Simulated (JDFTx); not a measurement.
# Ti: fixed potential calculation (part 1 of 2)

The run: fixed potential calculation of Ti (slab, 5 atoms in the cell). Method and program: Kohn-Sham DFT of a periodic cell, RPBE with D3, PseudoDojo-SR-PBE-0.5-standard, no spin polarisation (JDFTx 1.7.0 (patched build)).

The structure derives from an entry of the Crystallography Open Database.

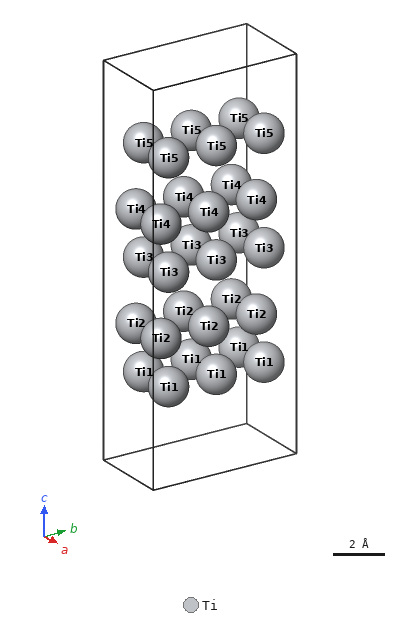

*The structure as given in the input (spheres-only view of the 2 × 3 repeat of the cell, with the vacuum cut short, seen slightly off an axis; atoms are numbered from 1 in the order of the input). An atom can appear more than once, as a periodic image.*

**Input**
```
lattice \
    5.5746880244    -2.7873440122     0.0000000000 \
    0.0000000000     4.8278214473     0.0000000000 \
    0.0000000000     0.0000000000    46.0564051094
coords-type Cartesian
ion Ti     0.0000000000     3.2185476312    14.1729459347 0
ion Ti     2.7873440122     1.6092738161    18.6005742447 0
ion Ti     0.0000000000     3.2185476312    23.0282025547 1
ion Ti     2.7873440122     1.6092738161    27.4558308647 1
ion Ti     0.0000000000     3.2185476312    31.8834591747 1

ion-species pseudo/Ti.upf
elec-cutoff 38
elec-ex-corr gga-x-rpbe gga-c-pbe
van-der-waals D3
kpoint-folding 4 4 1
elec-smearing Fermi 0.0018374661
elec-n-bands 39
electronic-minimize nIterations 100 energyDiffThreshold 1e-06
coulomb-interaction Slab 001
coulomb-truncation-embed 0.000000 0.000000 23.028203
fluid LinearPCM
pcm-variant CANDLE
fluid-solvent H2O
fluid-cation Na+ 1
fluid-anion F- 1
target-mu -0.133346
initial-state neutral.$VAR
forces-output-coords Cartesian

dump-name charged.$VAR
dump End Ecomponents EigStats BandEigs Kpoints Forces
```

Hardware: 1 thread of AMD EPYC (Zen 5), 16 GiB of memory available, shared host.

Launch command:
```bash
jdftx -c 1 -i charged.in -o charged.out
```

**Log**
```
*************** JDFTx 1.7.0 (patched build) ***************

Input parsed successfully to the following command list (including defaults):
[... the input with its defaults ...]

---------- Setting up symmetries ----------

Found 24 point-group symmetries of the bravais lattice
Found 6 space-group symmetries with basis
Applied RMS atom displacement 3.26599e-10 bohrs to make symmetries exact.

---------- Initializing the Grid ----------
R =
[      5.57469     -2.78734            0  ]
[            0      4.82782            0  ]
[            0            0      46.0564  ]
unit cell volume = 1239.54
G =
[    1.12709   0.650727         -0  ]
[          0    1.30145          0  ]
[          0         -0   0.136424  ]
Minimum fftbox size, Smin = [  32  32  256  ]
Chosen fftbox size, S = [  32  32  256  ]

---------- Exchange Correlation functional ----------
Initialized LibXC exchange functional 'Hammer, Hansen, and Norskov'
Initialized LibXC correlation functional 'Perdew, Burke & Ernzerhof'

---------- Setting up pseudopotentials ----------
Width of ionic core gaussian charges (only for fluid interactions / plotting) set to 0.288292

Reading pseudopotential file 'pseudo/Ti.upf':
  'Ti' pseudopotential, 'PBE' functional
  Generated using ONCVPSP code by D. R. Hamann
  12 valence electrons, 4 orbitals, 6 projectors, 1001 radial grid points, with lMax = 2
    3S    l: 0   occupation:  2.0   eigenvalue: -2.301740
    3P    l: 1   occupation:  6.0   eigenvalue: -1.428110
    3D    l: 2   occupation:  2.0   eigenvalue: -0.156511
    4S    l: 0   occupation:  2.0   eigenvalue: -0.164159
  Core radius for overlap checks: 1.61 bohrs.

Initialized 1 species with 5 total atoms.

Folded 1 k-points by 4x4x1 to 16 k-points.

---------- Setting up k-points, bands, fillings ----------
Adding inversion symmetry to k-mesh for non-inversion-symmetric unit cell.
Reduced to 4 k-points under symmetry.
Computing the number of bands and number of electrons
Reading initial fillings from 'neutral.fillings'.
nElectrons:  60.000000   nBands: 39   nStates: 4

----- Setting up reduced wavefunction bases (one per k-point) -----
average nbasis = 13861.562 , ideal nbasis = 13868.554

---------- Setting up coulomb interaction ----------
Fluid mode embedding: using embedded box, but periodic Coulomb kernel.
(Fluid response is responsible for (approximate) separation between periodic images.)
Setting up double-sized grid for truncated Coulomb potentials:
R =
[      5.57469     -2.78734            0  ]
[            0      4.82782            0  ]
[            0            0      92.1128  ]
unit cell volume = 2479.09
G =
[    1.12709   0.650727         -0  ]
[          0    1.30145          0  ]
[          0         -0  0.0682119  ]
Chosen fftbox size, S = [  32  32  512  ]
Integer grid location selected as the embedding center:
   Grid: [  0  0  128  ]
   Lattice: [  0  0  0.5  ]
   Cartesian: [  0  0  23.0282  ]
Constructing Wigner-Seitz cell: 8 faces (6 quadrilaterals, 2 hexagons)
Range-separation parameter for embedded mesh potentials due to point charges: 0.5351 bohrs.

Initializing DFT-D3 calculator:
	Parameters set for gga-rpbe functional
	s6:  1.000  s_r6:  0.872
	s8:  0.514  s_r8:  1.000
	Per-atom parameters loaded for:
	Ti:  sqrtQ[a0]:  6.288  Rcov[a0]:  2.305  CN: [ 0.00 1.83 3.87 ]

Initializing DFT-D2 calculator for fluid / solvation:
	Ti:  C6:  187.33 Eh-a0^6  R0: 2.952 a0

---------- Setting up ewald sum ----------
Optimum gaussian width for ewald sums = 4.129007 bohr.
Real space sum over 2205 unit cells with max indices [  10  10  2  ]
Reciprocal space sum over 5751 terms with max indices [  4  4  35  ]

Computing DFT-D3 correction:
# coordination-number Ti 7.828 10.579 10.595 10.579 7.828
# diagonal-C6 Ti 321.59 321.59 321.59 321.59 321.59
EvdW_6 =   -0.058373
EvdW_8 =   -0.026819

---------- Allocating electronic variables ----------
Reading eigenvalues from 'neutral.eigenvals'.
Initializing wave functions:  reading from 'neutral.wfns'
----- createFluidSolver() ----- (Fluid-side solver setup)
   Initializing fluid molecule 'H2O'
     Initializing site 'O'
       Electron density: proportional to exp(-r/0.36935)*erfc((r-0.51523)/0.36823) with norm 6.826
       Charge density: gaussian nuclear width 0.478731 with net site charge 0.826
       Polarizability: cuspless exponential with width 0.32 and norm 3.73
       Hard sphere radius: 2.57003 bohrs
       Positions in reference frame:
         [ +0.000000 +0.000000 +0.000000 ]
     Initializing site 'H'
       Electron density: proportional to exp(-r/0.34641)*erfc((r-0)/0.390882) with norm 0.587
       Charge density: gaussian nuclear width 0.377945 with net site charge -0.413
       Polarizability: cuspless exponential with width 0.39 and norm 3.3
       Positions in reference frame:
         [ +0.000000 -1.441945 +1.122523 ]
         [ +0.000000 +1.441945 +1.122523 ]
     Net charge: 0   dipole magnitude: 0.927204
     Initializing spherical shell mfKernel with radius 2.61727 Bohr
     deltaS corrections:
       site 'O': -7.54299
       site 'H': -6.83917
   Initializing fluid molecule 'Na+'
     Initializing site 'Na'
       Electron density: proportional to exp(-r/0.19682)*erfc((r-0.71491)/0.41314) with norm 8.1383
       Charge density: gaussian nuclear width 0.365347 with net site charge -1
       Hard sphere radius: 1.86327 bohrs
       Positions in reference frame:
         [ +0.000000 +0.000000 +0.000000 ]
     Net charge: -1   dipole magnitude: 0
     Initializing gaussian mfKernel with width: 1.55004 Bohr
     deltaS corrections:
       site 'Na': -22.3555
   Initializing fluid molecule 'F-'
     Initializing site 'F'
       Electron density: proportional to exp(-r/0.38886)*erfc((r-0)/0.438782) with norm 8
       Charge density: gaussian nuclear width 0.374796 with net site charge 1
       Hard sphere radius: 2.39995 bohrs
       Positions in reference frame:
         [ +0.000000 +0.000000 +0.000000 ]
     Net charge: 1   dipole magnitude: 0
     Initializing gaussian mfKernel with width: 1.59012 Bohr
     deltaS corrections:
       site 'F': -9.04335

Correction to mu due to finite nuclear width = -0.0126388
   Cavity determined by nc: 0.00142 and sigma: 0.707107
   Nonlocal vdW cavity from gaussian model electron density with norm = 8 and sigma = 0.993594 bohr
   Charge asymmetry in cavity with sensitivity pCavity = 36.5 e-bohr/Eh
   Electrostatic cavity expanded by eta = 1.46 bohrs
   Weighted density cavitation model constrained by Nbulk: 0.0049383 bohr^-3, Pvap: 3.14029 kPa, Rvdw: 2.61727 bohr and sigmaBulk: 4.62e-05 Eh/bohr^2 at T: 298 K.
   Weighted density dispersion model using vdW pair potentials with single solvent site with sqrtC6eff: 0.77 SI.
Reading fluid state from 'neutral.fluidState'

Computing DFT-D3 correction:
# coordination-number Ti 7.828 10.579 10.595 10.579 7.828
# diagonal-C6 Ti 321.59 321.59 321.59 321.59 321.59
EvdW_6 =   -0.058373
EvdW_8 =   -0.026819
Shifting auxilliary hamiltonian by 0.007346 to set nElectrons=60.000000

-------- Electronic minimization -----------
	Linear fluid (dielectric constant: 78.4, screening length: 5.74355 Bohr) occupying 0.666125 of unit cell:	Completed after 20 iterations at
	FillingsUpdate:  mu: -0.133346000  nElectrons: 60.000000
ElecMinimize: Iter:   0  G: -283.596721228458023  |grad|_K:  2.254e-04  alpha:  1.000e+00
WARNING: CANDLE's charge asymmetry takes the field of this net negative charge with images and a background, in the double-sized cell: numbers
   depend on its size. See pcm-params openField.
WARNING: CANDLE may hold two states of a negative charge at one potential: come to it from both sides.
	Linear fluid (dielectric constant: 78.4, screening length: 5.74355 Bohr) occupying 0.722173 of unit cell:	Completed after 50 iterations at
	Linear fluid (dielectric constant: 78.4, screening length: 5.74355 Bohr) occupying 0.667121 of unit cell:	Completed after 39 iterations at
ElecMinimize: 	Step increased G by 9.067056e-05, reducing alpha to 1.650835e-03.
	Linear fluid (dielectric constant: 78.4, screening length: 5.74355 Bohr) occupying 0.666112 of unit cell:	Completed after 24 iterations at
	FillingsUpdate:  mu: -0.133346000  nElectrons: 60.003446
	SubspaceRotationAdjust: set factor to 0.503
ElecMinimize: Iter:   1  G: -283.597047151934703  |grad|_K:  1.807e-04  alpha:  1.651e-03  linmin: -1.720e-01
	Linear fluid (dielectric constant: 78.4, screening length: 5.74355 Bohr) occupying 0.666085 of unit cell:	Completed after 22 iterations at
	Linear fluid (dielectric constant: 78.4, screening length: 5.74355 Bohr) occupying 0.666063 of unit cell:	Completed after 23 iterations at
	FillingsUpdate:  mu: -0.133346000  nElectrons: 60.015164
	SubspaceRotationAdjust: set factor to 0.255
ElecMinimize: Iter:   2  G: -283.597639069470290  |grad|_K:  4.859e-05  alpha:  4.676e-03  linmin:  3.277e-03
	Linear fluid (dielectric constant: 78.4, screening length: 5.74355 Bohr) occupying 0.666022 of unit cell:	Completed after 20 iterations at
	Linear fluid (dielectric constant: 78.4, screening length: 5.74355 Bohr) occupying 0.666013 of unit cell:	Completed after 20 iterations at
	FillingsUpdate:  mu: -0.133346000  nElectrons: 60.009272
	SubspaceRotationAdjust: set factor to 0.144
ElecMinimize: Iter:   3  G: -283.597673141620305  |grad|_K:  8.627e-06  alpha:  6.744e-03  linmin:  4.347e-04
	Linear fluid (dielectric constant: 78.4, screening length: 5.74355 Bohr) occupying 0.666007 of unit cell:	Completed after 17 iterations at
ElecMinimize: 	Predicted alpha/alphaT>3.000000, increasing alphaT to 2.023165e-02.
	Linear fluid (dielectric constant: 78.4, screening length: 5.74355 Bohr) occupying 0.665994 of unit cell:	Completed after 20 iterations at
	Linear fluid (dielectric constant: 78.4, screening length: 5.74355 Bohr) occupying 0.665990 of unit cell:	Completed after 15 iterations at
	FillingsUpdate:  mu: -0.133346000  nElectrons: 60.007742
	SubspaceRotationAdjust: set factor to 0.0786
	SubspaceRotationAdjust: resetting CG because factor has changed by 0.0785591
	Linear fluid (dielectric constant: 78.4, screening length: 5.74355 Bohr) occupying 0.665990 of unit cell:	Completed after 0 iterations at
ElecMinimize: 	State modified externally: resetting search direction.
ElecMinimize: Iter:   4  G: -283.597677096281188  |grad|_K:  5.266e-06  alpha:  2.452e-02
	Linear fluid (dielectric constant: 78.4, screening length: 5.74355 Bohr) occupying 0.665982 of unit cell:	Completed after 18 iterations at
ElecMinimize: 	Predicted alpha/alphaT>3.000000, increasing alphaT to 7.357161e-02.
	Linear fluid (dielectric constant: 78.4, screening length: 5.74355 Bohr) occupying 0.665970 of unit cell:	Completed after 19 iterations at
	Linear fluid (dielectric constant: 78.4, screening length: 5.74355 Bohr) occupying 0.665970 of unit cell:	Completed after 7 iterations at
	FillingsUpdate:  mu: -0.133346000  nElectrons: 60.010979
	SubspaceRotationAdjust: set factor to 0.0631
ElecMinimize: Iter:   5  G: -283.597681542548685  |grad|_K:  4.471e-06  alpha:  7.394e-02  linmin: -1.004e-04
	Linear fluid (dielectric constant: 78.4, screening length: 5.74355 Bohr) occupying 0.665927 of unit cell:	Completed after 20 iterations at
ElecMinimize: 	Predicted alpha/alphaT>3.000000, increasing alphaT to 2.218334e-01.
	Linear fluid (dielectric constant: 78.4, screening length: 5.74355 Bohr) occupying 0.665844 of unit cell:	Completed after 20 iterations at
	Linear fluid (dielectric constant: 78.4, screening length: 5.74355 Bohr) occupying 0.665770 of unit cell:	Completed after 20 iterations at
	FillingsUpdate:  mu: -0.133346000  nElectrons: 60.014946
	SubspaceRotationAdjust: set factor to 0.043
ElecMinimize: Iter:   6  G: -283.597697280814089  |grad|_K:  5.598e-06  alpha:  3.630e-01  linmin:  1.732e-05
	Linear fluid (dielectric constant: 78.4, screening length: 5.74355 Bohr) occupying 0.665490 of unit cell:	Completed after 22 iterations at
	Linear fluid (dielectric constant: 78.4, screening length: 5.74355 Bohr) occupying 0.665447 of unit cell:	Completed after 20 iterations at
	FillingsUpdate:  mu: -0.133346000  nElectrons: 60.027132
	SubspaceRotationAdjust: set factor to 0.0356
ElecMinimize: Iter:   7  G: -283.597730224002760  |grad|_K:  5.293e-06  alpha:  4.840e-01  linmin: -1.148e-03
	Linear fluid (dielectric constant: 78.4, screening length: 5.74355 Bohr) occupying 0.665180 of unit cell:	Completed after 15 iterations at
	Linear fluid (dielectric constant: 78.4, screening length: 5.74355 Bohr) occupying 0.665169 of unit cell:	Completed after 17 iterations at
	FillingsUpdate:  mu: -0.133346000  nElectrons: 60.047674
	SubspaceRotationAdjust: set factor to 0.0375
ElecMinimize: Iter:   8  G: -283.597800313199059  |grad|_K:  7.070e-06  alpha:  1.146e+00  linmin: -5.589e-04
	Linear fluid (dielectric constant: 78.4, screening length: 5.74355 Bohr) occupying 0.664065 of unit cell:	Completed after 24 iterations at
	Linear fluid (dielectric constant: 78.4, screening length: 5.74355 Bohr) occupying 0.664773 of unit cell:	Completed after 23 iterations at
	FillingsUpdate:  mu: -0.133346000  nElectrons: 60.052680
	SubspaceRotationAdjust: set factor to 0.03
ElecMinimize: Iter:   9  G: -283.597834661660556  |grad|_K:  8.252e-06  alpha:  3.001e-01  linmin: -3.143e-03
	Linear fluid (dielectric constant: 78.4, screening length: 5.74355 Bohr) occupying 0.666208 of unit cell:	Completed after 22 iterations at
	Linear fluid (dielectric constant: 78.4, screening length: 5.74355 Bohr) occupying 0.666412 of unit cell:	Completed after 17 iterations at
	FillingsUpdate:  mu: -0.133346000  nElectrons: 60.074463
	SubspaceRotationAdjust: set factor to 0.0251
ElecMinimize: Iter:  10  G: -283.597886158397898  |grad|_K:  6.893e-06  alpha:  3.317e-01  linmin: -4.516e-03
	Linear fluid (dielectric constant: 78.4, screening length: 5.74355 Bohr) occupying 0.667467 of unit cell:	Completed after 23 iterations at
	Linear fluid (dielectric constant: 78.4, screening length: 5.74355 Bohr) occupying 0.668363 of unit cell:	Completed after 22 iterations at
	FillingsUpdate:  mu: -0.133346000  nElectrons: 60.094990
	SubspaceRotationAdjust: set factor to 0.0252
ElecMinimize: Iter:  11  G: -283.597947903580348  |grad|_K:  7.602e-06  alpha:  5.699e-01  linmin: -2.255e-04
	Linear fluid (dielectric constant: 78.4, screening length: 5.74355 Bohr) occupying 0.671248 of unit cell:	Completed after 26 iterations at
	Linear fluid (dielectric constant: 78.4, screening length: 5.74355 Bohr) occupying 0.671964 of unit cell:	Completed after 22 iterations at
	FillingsUpdate:  mu: -0.133346000  nElectrons: 60.124628
	SubspaceRotationAdjust: set factor to 0.0266
ElecMinimize: Iter:  12  G: -283.598035800993500  |grad|_K:  1.004e-05  alpha:  7.163e-01  linmin:  4.814e-03
	Linear fluid (dielectric constant: 78.4, screening length: 5.74355 Bohr) occupying 0.679334 of unit cell:	Completed after 29 iterations at
	Linear fluid (dielectric constant: 78.4, screening length: 5.74355 Bohr) occupying 0.677061 of unit cell:	Completed after 25 iterations at
	FillingsUpdate:  mu: -0.133346000  nElectrons: 60.159178
	SubspaceRotationAdjust: set factor to 0.0282
ElecMinimize: Iter:  13  G: -283.598125975129392  |grad|_K:  9.284e-06  alpha:  4.309e-01  linmin: -6.904e-04
	Linear fluid (dielectric constant: 78.4, screening length: 5.74355 Bohr) occupying 0.680255 of unit cell:	Completed after 26 iterations at
	Linear fluid (dielectric constant: 78.4, screening length: 5.74355 Bohr) occupying 0.679732 of unit cell:	Completed after 23 iterations at
	FillingsUpdate:  mu: -0.133346000  nElectrons: 60.179432
	SubspaceRotationAdjust: set factor to 0.0303
ElecMinimize: Iter:  14  G: -283.598191383796689  |grad|_K:  8.414e-06  alpha:  3.440e-01  linmin:  8.660e-04
	Linear fluid (dielectric constant: 78.4, screening length: 5.74355 Bohr) occupying 0.681824 of unit cell:	Completed after 22 iterations at
	Linear fluid (dielectric constant: 78.4, screening length: 5.74355 Bohr) occupying 0.681780 of unit cell:	Completed after 16 iterations at
	FillingsUpdate:  mu: -0.133346000  nElectrons: 60.195311
	SubspaceRotationAdjust: set factor to 0.0343
ElecMinimize: Iter:  15  G: -283.598242332692166  |grad|_K:  7.351e-06  alpha:  3.356e-01  linmin:  2.210e-04
	Linear fluid (dielectric constant: 78.4, screening length: 5.74355 Bohr) occupying 0.683977 of unit cell:	Completed after 26 iterations at
	Linear fluid (dielectric constant: 78.4, screening length: 5.74355 Bohr) occupying 0.683966 of unit cell:	Completed after 9 iterations at
	FillingsUpdate:  mu: -0.133346000  nElectrons: 60.210527
	SubspaceRotationAdjust: set factor to 0.0342
ElecMinimize: Iter:  16  G: -283.598281328082805  |grad|_K:  6.966e-06  alpha:  3.337e-01  linmin: -1.288e-03
	Linear fluid (dielectric constant: 78.4, screening length: 5.74355 Bohr) occupying 0.685406 of unit cell:	Completed after 27 iterations at
	Linear fluid (dielectric constant: 78.4, screening length: 5.74355 Bohr) occupying 0.685509 of unit cell:	Completed after 16 iterations at
	FillingsUpdate:  mu: -0.133346000  nElectrons: 60.222099
	SubspaceRotationAdjust: set factor to 0.0372
ElecMinimize: Iter:  17  G: -283.598319700366915  |grad|_K:  5.862e-06  alpha:  3.596e-01  linmin: -4.849e-04
	Linear fluid (dielectric constant: 78.4, screening length: 5.74355 Bohr) occupying 0.686436 of unit cell:	Completed after 22 iterations at
```
